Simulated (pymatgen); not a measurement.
# CsHSO₄: powder lines when the lattice is scaled

CsHSO₄ (space group P2₁/m, No. 11); a = 5.603 Å, b = 5.946 Å, c = 7.297 Å and β = 100.2° (computed by DFT). Kinematic patterns for Cu Kα₁ radiation (1.5406 Å), computed for this cell and for copies with all axes scaled by −2.0 % and −1.0 %.

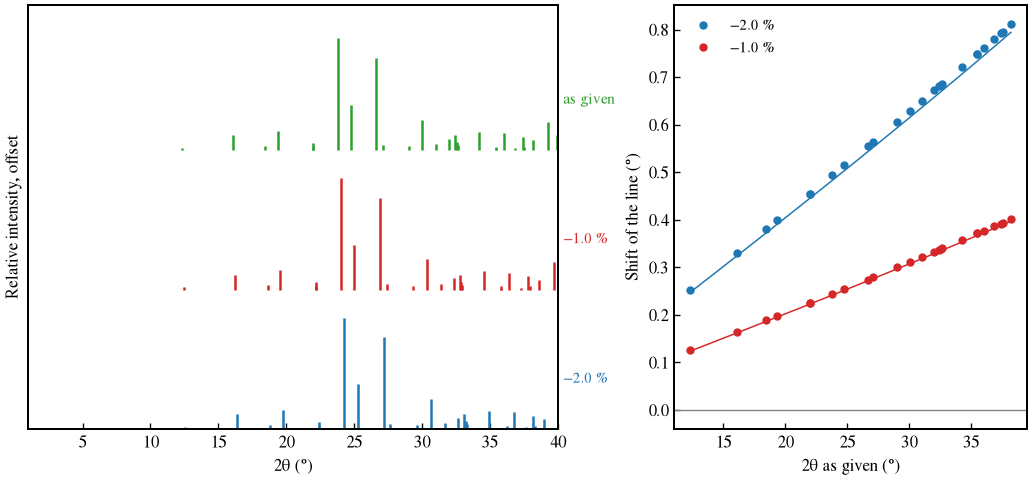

When every axis shrinks by 2.0 %, (001) at 12.31° moves by 0.25° and (103̄) at 38.22° by 0.81°. Differentiating Bragg's law gives Δ(2θ) = −2 tan θ · Δd/d (the curves on the right), so the same strain shifts lines at high angles most. That's why lattice constants are best taken from them. The run says nothing on whether this crystal structure is the stable one.

Run times and hardware (pymatgen, X-ray powder pattern, CsHSO4): 2 runs, 1.5 s each, on 1 thread of Arm Neoverse V1, shared host.
